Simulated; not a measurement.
# A convergence test on VBiO4 (Clinobisvanite): k mesh of the hybrid

Wanted: the cheapest k mesh of the hybrid that holds the HSE06 gap of VBiO4 (Clinobisvanite).

Main program and level: unnamed code; DFT, HSE06, plane waves, PAW.

## (1) The starting structure

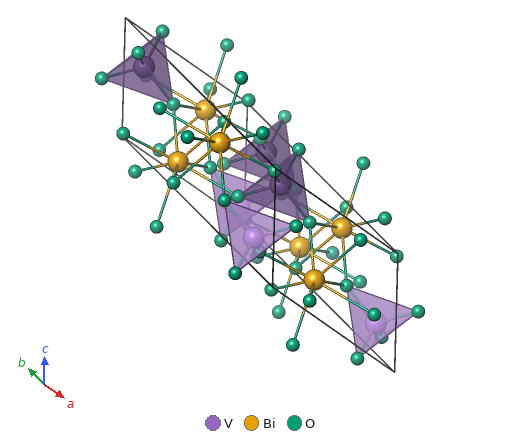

Start, viewed slightly off an axis; vanadium purple, bismuth orange, oxygen teal. This picture shows the conventional cell, with its axes. Some periodic images of atoms are drawn too.

Structure file:

```cif
data_structure
_symmetry_space_group_name_H-M 'P 1'
_symmetry_Int_Tables_number 1
_cell_length_a 6.8802
_cell_length_b 6.8802
_cell_length_c 5.0898
_cell_angle_alpha 111.552
_cell_angle_beta 111.552
_cell_angle_gamma 116.438
_cell_volume 154.60
loop_
_atom_site_label
_atom_site_type_symbol
_atom_site_fract_x
_atom_site_fract_y
_atom_site_fract_z
_atom_site_occupancy
V1 V 0.87000 0.13000 0.75000 1
V2 V 0.13000 0.87000 0.25000 1
Bi3 Bi 0.36650 0.63350 0.75000 1
Bi4 Bi 0.63350 0.36650 0.25000 1
O5 O 0.93830 0.35470 0.63880 1
O6 O 0.64530 0.06170 0.86120 1
O7 O 0.06170 0.64530 0.36120 1
O8 O 0.35470 0.93830 0.13880 1
O9 O 0.81130 0.70990 0.87960 1
O10 O 0.29010 0.18870 0.62040 1
O11 O 0.18870 0.29010 0.12040 1
O12 O 0.70990 0.81130 0.37960 1
```

The cell and positions come from the Crystallography Open Database and are kept as given unless a step says otherwise. Spin-orbit coupling is left out unless a step names it. The default PAW set here is soft_2. Its files were made with PBE.

## (2) k mesh of the hybrid: 2×2×2

Contents of input.yaml:

```yaml
crystal:
  lattice:
    - [3.6235830947, -5.8486, 0.0]
    - [3.6235830947, 5.8486, 0.0]
    - [-3.5500110127, 0.0, 3.6473943918]
  atoms:
    - { symbol: V, position: [0.87, 0.13, 0.75] }
    - { symbol: V, position: [0.13, 0.87, 0.25] }
    - { symbol: Bi, position: [0.3665, 0.6335, 0.75] }
    - { symbol: Bi, position: [0.6335, 0.3665, 0.25] }
    - { symbol: O, position: [0.9383, 0.3547, 0.6388] }
    - { symbol: O, position: [0.6453, 0.0617, 0.8612] }
    - { symbol: O, position: [0.0617, 0.6453, 0.3612] }
    - { symbol: O, position: [0.3547, 0.9383, 0.1388] }
    - { symbol: O, position: [0.8113, 0.7099, 0.8796] }
    - { symbol: O, position: [0.2901, 0.1887, 0.6204] }
    - { symbol: O, position: [0.1887, 0.2901, 0.1204] }
    - { symbol: O, position: [0.7099, 0.8113, 0.3796] }
kpoints:
  mp_grid: { grid: [2, 2, 2] }
  band_path:
    path:
      - [0.0, 0.0, 0.0]
      - [0.0, 0.0, 0.5]
      - [-0.25874073, 0.25874073, 0.5]
      - [-0.74125927, -0.25874073, 0.5]
      - [-0.5, -0.5, 0.5]
      - [-0.5, 0.5, 0.0]
      - [-0.5, 0.0, 0.5]
      - [-0.5, 0.0, 0.0]
      - [0.0, 0.0, 0.3333333333]
      - [0.1666666667, 0.1666666667, 0.1666666667]
    npoints: 1
hamiltonian:
  xc: hse06
scf:
  occupations: { method: fixed }
  n_extra_bands: 8
output:
  eigenvalues: true
```

The run is started by

```sh
> dft run input.yaml --threads 3 --pin off --max-ram 92160MiB --backend cuda --events-out ev --progress --plain --runs-dir out --devices 1 --max-vram 13GiB
```

Numbers of over 12 decimals in the logs are rounded to 6 here.

The program printed:

```text
scf.n_extra_bands = 8 over 52 filled bands (N_el = 104.0): the run solves 60 bands
exact exchange: scf.exx.singularity resolves to wigner_seitz, which cuts the screened interaction at the faces of the exchange supercell's Wigner-Seitz cell, so that each pair interacts once, at the shortest of its separations (the periodic images that this leaves out come, for a point-like exchange hole, to about 0.004 eV on a filled level). The cut falls within the interaction's reach, and what an exchange supercel [...]
GPUs: using 1 of 1 available (devices: 1).
Engine: dft, x86_64-unknown-linux-gnu
Pseudopotentials: kind: paw
Pseudopotential: V, paw, valence charge 13, recommended cutoff 420 eV (normal), V.paw
Pseudopotential: Bi, paw, valence charge 15, recommended cutoff 420 eV (normal), Bi.paw
Pseudopotential: O, paw, valence charge 6, recommended cutoff 420 eV (normal), O.paw
Functional definition: HSE06
  parameter a = 0.25
  parameter omega = 0.11/bohr
  exchange = pbe_x - a*pbe_x_sr(omega) + a*exact_x_sr(omega)
  correlation = pbe_c
davidson cushion auto → on  (no smearing: the cushion is to keep the highest requested band from converging to the state above it; pin scf.eigensolver.cushion to override)
device memory: the entry about to start is reckoned to put 3.4 GiB on a device that reports 39.9 GiB free (of which the cap on the GPU budget leaves the run 13.0 GiB)
GPU FFT provider: cuFFT
GPU libraries: cuBLAS 13.8.2, cuFFT 12.4.0, cuSOLVER 12.3.4
Crystal: 12 atoms, lattice volume = 154.598 Å³
Basis set: ecut = 420 eV, 3041 PW (Γ)
Bands: 60, of which v1, the nominal top of the filled ones, is band 52 counted from 1 (51 counted from 0)
Symmetry: 4 space group operations
Space group: C2/c (ITA 15), of the structure as read, at distance tolerance 5.4e-5 Å
k-points: 6 of 8
Non-local potential: V, projectors of the file, l = 0: 3, l = 1: 2, l = 2: 3, l = 3: 1
Non-local potential: Bi, projectors of the file, l = 0: 2, l = 1: 2, l = 2: 2, l = 3: 2
Non-local potential: O, projectors of the file, l = 0: 2, l = 1: 2, l = 2: 1
PAW form: soft (Blöchl's): semilocal exchange-correlation on the pseudo side does not see the compensation charge
PAW frozen core: V, regenerated for the run's functional, and the local potential with it (the file was generated under x = pbe(κ = 0.804, μ = 0.219515), c = pbe(β = 0.066725))
PAW frozen core: Bi, regenerated for the run's functional, and the local potential with it (the file was generated under x = pbe(κ = 0.804, μ = 0.219515), c = pbe(β = 0.066725))
PAW frozen core: O, regenerated for the run's functional, and the local potential with it (the file was generated under x = pbe(κ = 0.804, μ = 0.219515), c = pbe(β = 0.066725))
PAW one-centre angular grid: V, 590 points (default); XC on 64 Gauss nodes
PAW one-centre angular grid: Bi, 590 points (default); XC on 64 Gauss nodes
PAW one-centre angular grid: O, 110 points (default); XC on 96 Gauss nodes
Initial density: superposition of atomic densities (neutral atoms: chi_scale 0, normalization atom), corrected by the library's trained network
Initial wavefunctions: pseudopotential atomic-orbital guess
GPU buffer pool allocated for 82944 grid points (all kernels)
GPU transforms: local potential and band sums: pruned to the plane-wave sphere, on 45×45×36
Functional: x = pbe(κ = 0.804, μ = 0.219515), c = pbe(β = 0.066725), warm-up for x = pbe(κ = 0.804, μ = 0.219515) + 0.25 (exact − pbe) at short range (hse, ω = 0.207870 Å⁻¹), c = pbe(β = 0.066725); HSE06 as pw.x's `hse` composes it (authors' and Libxc's form: `xc: wpbeh`)
SCF iter   1: F=—  HF=-35161.072089 eV  |F-HF|=—  |Δ(HF+E_count)|=         —  Δρ=3.05e-3  dr2=1.23e-2  ethr=1.77e-3  ⟨swp⟩=6.0  Hψ=1567  notcnv=0
preconditioner: auto → none  [insulator: Δε(μ)=2.386 eV  Ē_g=13.400 eV  n_scr=36 (ndim 8)  ℏωp=28.0 eV  f_vac=0.029]
[...]
GPU transforms: local potential and band sums: pruned to the plane-wave sphere, on 45×45×36
Exchange kernel: α = 0.2500, screened, ω = 0.2079 Å⁻¹, Wigner–Seitz truncation, v(0) = 939.9708 eV·Å³, q-mesh 2×2×2, nearest image of the exchange supercell L = 10.18 Å, pair-density grid 30×30×24, without the augmentation charges, whose exchange is taken in its separable form by FFT convolution over the k-point mesh (sized by the pseudopotential files, 40×40×27 at the most), smooth part of the exact exchange by density-matrix convolution in up to 1.38 GiB of GPU memory as planned if the GPU has room (build and FFT work areas not counted)
Frozen-core exchange: fock
SCF iter   1: F=—  HF=-35163.104106 eV  |F-HF|=—  |Δ(HF+E_count)|=         —  Δρ=1.31e-4  dr2=1.57e-5  ethr=1.52e-6  ⟨swp⟩=3.0  Hψ=866  notcnv=0
preconditioner: auto → none  [insulator: Δε(μ)=3.546 eV  Ē_g=15.545 eV  n_scr=36 (ndim 8)  ℏωp=28.0 eV  f_vac=0.032]
SCF iter   2: F=—  HF=-35163.104107 eV  |F-HF|=—  |Δ(HF+E_count)|=   7.01e-7  Δρ=7.30e-5  dr2=1.05e-5  ethr=1.31e-8  ⟨swp⟩=4.0  Hψ=1158  notcnv=0
SCF iter   3: F=—  HF=-35163.104106 eV  |F-HF|=—  |Δ(HF+E_count)|=   8.69e-7  Δρ=4.26e-5  dr2=4.47e-6  ethr=8.04e-9  ⟨swp⟩=4.0  Hψ=969  notcnv=0
SCF iter   4: F=—  HF=-35163.104118 eV  |F-HF|=—  |Δ(HF+E_count)|=   1.18e-5  Δρ=3.36e-5  dr2=1.46e-6  ethr=3.19e-9  ⟨swp⟩=4.7  Hψ=1072  notcnv=0
SCF iter   5: F=—  HF=-35163.104117 eV  |F-HF|=—  |Δ(HF+E_count)|=   2.85e-7  Δρ=1.07e-5  dr2=2.20e-7  ethr=1.34e-9  ⟨swp⟩=2.3  Hψ=795  notcnv=0
iter 6 solved again at ethr=4.51e-12 eV; its pass at ethr=1.49e-10 eV (dr2=4.69e-9 eV) is discarded
SCF iter   6: F=—  HF=-35163.104117 eV  |F-HF|=—  |Δ(HF+E_count)|=   3.08e-8  Δρ=2.14e-6  dr2=1.32e-7  ethr=4.51e-12  ⟨swp⟩=4.0  Hψ=1952  notcnv=0
eigensolver tolerance schedule: the retry pair's looser diagonalisation over-reported the residual by 0.13 of it (diagonalisation noise at 0.13 of the residual, at the tolerance the schedule requests for it); recorded, not acted on — ethr = c·dr2/N_el stays at c = 1.0e-1
SCF iter   7: F=—  HF=-35163.104119 eV  |F-HF|=—  |Δ(HF+E_count)|=   1.21e-6  Δρ=1.79e-5  dr2=4.85e-7  ethr=4.00e-12  ⟨swp⟩=6.7  Hψ=1563  notcnv=0  defer=4
SCF iter   8: F=-35163.104118 eV  HF=-35163.104118 eV  |F-HF|=4.98e-9  |Δ(HF+E_count)|=   8.58e-8  Δρ=2.05e-6  dr2=3.47e-8  ethr=4.00e-12  ⟨swp⟩=5.0  Hψ=1355  notcnv=0
SCF 3 converged in 8 iterations: F = -35163.104118 eV  dr2 = 3.47e-8
hybrid outer 2: dexx = +1.690e-5 eV, tail = 2.15e-7 eV, Δε = 3.21e-3 eV (about 9.23e-5 eV left of the loop's levels)
the search or the solves at the SCF's close seem to have found levels that the self-consistency loop had missed (the run counts 1). By its estimate they hold under 1e-12 electrons; where the run keeps them, the occupations were computed again with them
device memory: the entry about to start is reckoned to put 1.3 GiB on a device that reports 41.6 GiB free (of which the cap on the GPU budget leaves the run 13.0 GiB)
NSCF: frozen V_eff on 10 k-points
hybrid SCF converged: 2 outer / 17 inner (+4 warm-up), last move |dexx| = 1.69e-5 eV, tail = 2.15e-7 eV
Stability not checked: this state was not tested for a lower state beside it, because the functional holds exact exchange (a hybrid, or Hartree-Fock), whose exchange loop this test does not read (fock_operator; see scf.lower_state_search)
Free energy (F): -35163.104118 eV
Frozen-core exchange: fock
Harris-Foulkes:  -35163.104118 eV  (|F-HF|=4.98e-9)
Internal energy: -35163.104118 eV  (E = F + TS)
E sigma→0 (E₀):  -35163.104118 eV
Fermi energy:    7.669582 eV
--- Per-component energies (eV) ---
  E_band       = -919.997890
  E_kinetic    = 2676.953118
  E_local      = -8067.184871  (includes V_loc(G=0)·N_el)
  E_nonlocal   = 1400.083911
  E_hartree    = 2948.807718
  E_xc         = -927.449509
  E_vxc        = -1093.826903  (∫ρ·V_xc dr)
  E_exx        = -315.963383  (= α·E_x^exact, valence–valence)
  E_paw        = -24723.906293  (= ΣΔE_a)
  E_vpaw       = -1101.727332  (= ΣTr[D̂ρ^β])
  E_aug_tail   = 0.018863  (compensation charges beyond the density's cutoff)
  E_ewald      = -8154.191953
  E_core_change = -0.271720  (= ΣΔE_core)
  E_smearing   = -0.000000  (= −TS)
  E_closure    = -0.000000  (closes the sum)
  Σ components = -35163.104118   (vs F -35163.104118, Δ=0.00e0)
--- Band table (eV; the first three rows and the last of 6) ---
  k-point 0: bands = [... 48 lower, 6.7408, 6.7507, 6.7896, 7.0779, 11.4666, 11.9127, 12.3028, 12.4953, ... 4 higher]
  k-point 1: bands = [... 48 lower, 6.5550, 6.5550, 7.2996, 7.2996, 11.8421, 11.8421, 12.1185, 12.1185, ... 4 higher]
  k-point 2: bands = [... 48 lower, 6.4002, 6.4425, 7.1180, 7.6696, 11.2482, 11.7106, 12.0900, 12.1025, ... 4 higher]
  k-point 5: bands = [... 48 lower, 6.5614, 6.5614, 7.4327, 7.4327, 11.9354, 11.9354, 12.0724, 12.0724, ... 4 higher]
```

Run time: 51 s. Hardware: 1 × NVIDIA H100 80GB HBM3 (shared by 6 runs) with 3 threads of AMD EPYC 7R13 (Zen 3), shared host; peak memory 1.3 GiB; 43 s of CPU time.

Reading the cycles: dr2 is the Hartree energy of the density residual (eV), the measure of convergence; HF is the Harris–Foulkes estimate of the energy, which meets the free energy F at convergence.

Numbers from this step:

| Item | Value |
| --- | --- |
| gap | 3.368 eV |
| valence top at | k = (0.000, 0.000, 0.333) |
| conduction bottom at | k = (0.167, 0.167, 0.167) |
| least direct gap | 3.477 eV |
| exact-exchange fraction | 0.25 |

The gap is indirect, with the least direct gap 0.11 eV higher.

## (3) k mesh of the hybrid: 2×2×4

Changes to input.yaml since step 2:

```diff
@@ -19,3 +19,3 @@
 kpoints:
-  mp_grid: { grid: [2, 2, 2] }
+  mp_grid: { grid: [2, 2, 4] }
   band_path:
@@ -40 +40,5 @@
   eigenvalues: true
+  write_density: true
+  write_potential: true
+  elf: true
+  volumetric_format: npy
```

The program printed:

```text
[...]
GPUs: using 1 of 1 available (devices: 1).
[...]
GPU FFT provider: cuFFT
GPU libraries: cuBLAS 13.8.2, cuFFT 12.4.0, cuSOLVER 12.3.4
Crystal: 12 atoms, lattice volume = 154.598 Å³
Basis set: ecut = 420 eV, 3041 PW (Γ)
Bands: 60, of which v1, the nominal top of the filled ones, is band 52 counted from 1 (51 counted from 0)
[... 1 set-up line as in the run before ...]
[...]
k-points: 9 of 16
[...]
Fermi energy:    7.714063 eV
[...]
--- Band table (eV; the first three rows and the last of 9) ---
  k-point 0: bands = [... 48 lower, 6.7424, 6.7434, 6.7908, 7.0782, 11.4733, 11.9152, 12.3035, 12.5018, ... 4 higher]
  k-point 1: bands = [... 48 lower, 6.3898, 6.5973, 6.8659, 7.7141, 11.5092, 11.6696, 11.9422, 12.1245, ... 4 higher]
  k-point 2: bands = [... 48 lower, 6.5558, 6.5558, 7.3078, 7.3078, 11.8385, 11.8385, 12.1263, 12.1263, ... 4 higher]
  k-point 8: bands = [... 48 lower, 6.5623, 6.5623, 7.4420, 7.4420, 11.9331, 11.9331, 12.0779, 12.0779, ... 4 higher]
[key lines of the parts left out:]
Free energy (F): -35163.111386 eV
```

Run time: 49 s. Hardware: 1 × NVIDIA H100 80GB HBM3 (shared by 6 runs) with 3 threads; peak memory 1.4 GiB; 47 s of CPU time.

This step gave:

```yaml
gap: 3.359 eV
valence_top_at: k = (0.000, 0.000, 0.333)
conduction_bottom_at: k = (0.167, 0.167, 0.167)
least_direct_gap: 3.466 eV
```

The gap is 3.359 eV, −0.009 eV from the run before at this level.

## (4) k mesh of the hybrid: 4×4×4

Changes to input.yaml since step 3:

```diff
@@ -19,3 +19,3 @@
 kpoints:
-  mp_grid: { grid: [2, 2, 4] }
+  mp_grid: { grid: [4, 4, 4] }
   band_path:
@@ -40,5 +40 @@
   eigenvalues: true
-  write_density: true
-  write_potential: true
-  elf: true
-  volumetric_format: npy
```

The program printed:

```text
[...]
GPUs: using 1 of 1 available (devices: 1).
[...]
GPU FFT provider: cuFFT
GPU libraries: cuBLAS 13.8.2, cuFFT 12.4.0, cuSOLVER 12.3.4
Crystal: 12 atoms, lattice volume = 154.598 Å³
Basis set: ecut = 420 eV, 3041 PW (Γ)
Bands: 60, of which v1, the nominal top of the filled ones, is band 52 counted from 1 (51 counted from 0)
[... 1 set-up line as in the run before ...]
[...]
k-points: 24 of 64
[...]
Fermi energy:    7.718209 eV
[...]
--- Band table (eV; the first three rows and the last of 24) ---
  k-point 0: bands = [... 48 lower, 6.7429, 6.7442, 6.7908, 7.0784, 11.4730, 11.9148, 12.3034, 12.5012, ... 4 higher]
  k-point 1: bands = [... 48 lower, 6.3899, 6.5972, 6.8662, 7.7154, 11.5078, 11.6694, 11.9419, 12.1245, ... 4 higher]
  k-point 2: bands = [... 48 lower, 6.5558, 6.5558, 7.3073, 7.3073, 11.8391, 11.8391, 12.1262, 12.1262, ... 4 higher]
  k-point 23: bands = [... 48 lower, 6.5623, 6.5623, 7.4411, 7.4411, 11.9333, 11.9333, 12.0781, 12.0781, ... 4 higher]
[key lines of the parts left out:]
Free energy (F): -35163.110865 eV
```

Run time: 81 s. Hardware: 1 × NVIDIA H100 80GB HBM3 (shared by 6 runs) with 3 threads; peak memory 1.9 GiB; 2.3 min of CPU time.

Numbers from this step:

```
gap                  : 3.359 eV
valence top at       : k = (0.000, 0.000, 0.333)
conduction bottom at : k = (0.167, 0.167, 0.167)
least direct gap     : 3.466 eV
```

The gap is 3.359 eV, −0.001 eV from the run before at this level.

## (5) k mesh of the hybrid: 4×4×6

Changes to input.yaml since step 4:

```diff
@@ -19,3 +19,3 @@
 kpoints:
-  mp_grid: { grid: [4, 4, 4] }
+  mp_grid: { grid: [4, 4, 6] }
   band_path:
```

The program printed:

```text
[...]
GPUs: using 1 of 1 available (devices: 1).
[...]
GPU FFT provider: cuFFT
GPU libraries: cuBLAS 13.8.2, cuFFT 12.4.0, cuSOLVER 12.3.4
Crystal: 12 atoms, lattice volume = 154.598 Å³
Basis set: ecut = 420 eV, 3041 PW (Γ)
Bands: 60, of which v1, the nominal top of the filled ones, is band 52 counted from 1 (51 counted from 0)
[... 1 set-up line as in the run before ...]
[...]
k-points: 34 of 96
[...]
Fermi energy:    7.817906 eV
[...]
--- Band table (eV; the first three rows and the last of 34) ---
  k-point 0: bands = [... 48 lower, 6.7429, 6.7441, 6.7908, 7.0784, 11.4730, 11.9148, 12.3034, 12.5012, ... 4 higher]
  k-point 1: bands = [... 48 lower, 6.4579, 6.7902, 6.8553, 7.3703, 11.5285, 11.8922, 11.9283, 12.1170, ... 4 higher]
  k-point 2: bands = [... 48 lower, 6.4951, 6.6427, 6.8536, 7.8179, 11.3941, 11.8126, 11.9495, 12.2639, ... 4 higher]
  k-point 33: bands = [... 48 lower, 6.5623, 6.5623, 7.4412, 7.4412, 11.9333, 11.9333, 12.0781, 12.0781, ... 4 higher]
[key lines of the parts left out:]
Free energy (F): -35163.111041 eV
```

The job ended after 2.1 min (1 × NVIDIA H100 80GB HBM3 (shared by 6 runs) with 3 threads; peak memory 2.2 GiB).

This step gave:

| Quantity | Value |
| --- | --- |
| gap | 3.359 eV |
| valence top at | k = (0.000, 0.000, 0.333) |
| conduction bottom at | k = (0.167, 0.167, 0.167) |
| least direct gap | 3.448 eV |

The gap is 3.359 eV, as in the run before at this level.

## (6) The series

Differences are against the last row; a negative gap means that bands overlap, and a run with a band path holds that path's time. Times are wall times on 1 × NVIDIA H100 80GB HBM3 (shared by 6 runs) with 3 threads of AMD EPYC 7R13 (Zen 3), shared host, good to a factor of about two.

```
k mesh of the hybrid  gap (eV)  direct gap (eV)  gap error (eV)  energy error (meV/atom)  irreducible k     time
               2×2×2     3.368            3.477          +0.009                     +0.6              6     51 s
               2×2×4     3.359            3.466          +0.001                     +0.0              9     49 s
               4×4×4     3.359            3.466          +0.000                     +0.0             24     81 s
               4×4×6     3.359            3.448          +0.000                     +0.0             34  2.1 min
```

## (7) Results

```json
{"2×2×2": "3.368 eV", "2×2×4": "3.359 eV", "4×4×4": "3.359 eV", "4×4×6": "3.359 eV"}
```

**Reading.** The gap holds to 0.02 eV from 2×2×2 on, the cheapest setting tried. At 2×2×2 the gap is off by +0.009 eV and the energy by +1 meV/atom. The gap is read over the mesh and added points near the edges, so meshes differ mainly through the density and, for a hybrid, the exchange operator. The runs have no spin polarisation. For a closed low-spin shell that is the natural state; where a d or f shell is open it is a constraint, and the gap is then not the crystal's own.

[Paths, hosts, dates, memory and timing lines, banners, echoed tables and standing remarks are left out of the program output.]

[Logs are printed without paths, hosts, clocks, repeated set-up lines and the standing remarks that a program may print on its own settings, such as how far it seeks lower states.]

[Runs of the session that timed out or met a known fault of the program may be left out.]

[Cells called generated may have been cut or substituted from an entry of the Crystallography Open Database or the Materials Project.]

[Hosts, paths, dates, database ids (printed as entryN), source tags and the programs' standing remarks are cut or masked in the printed files.]
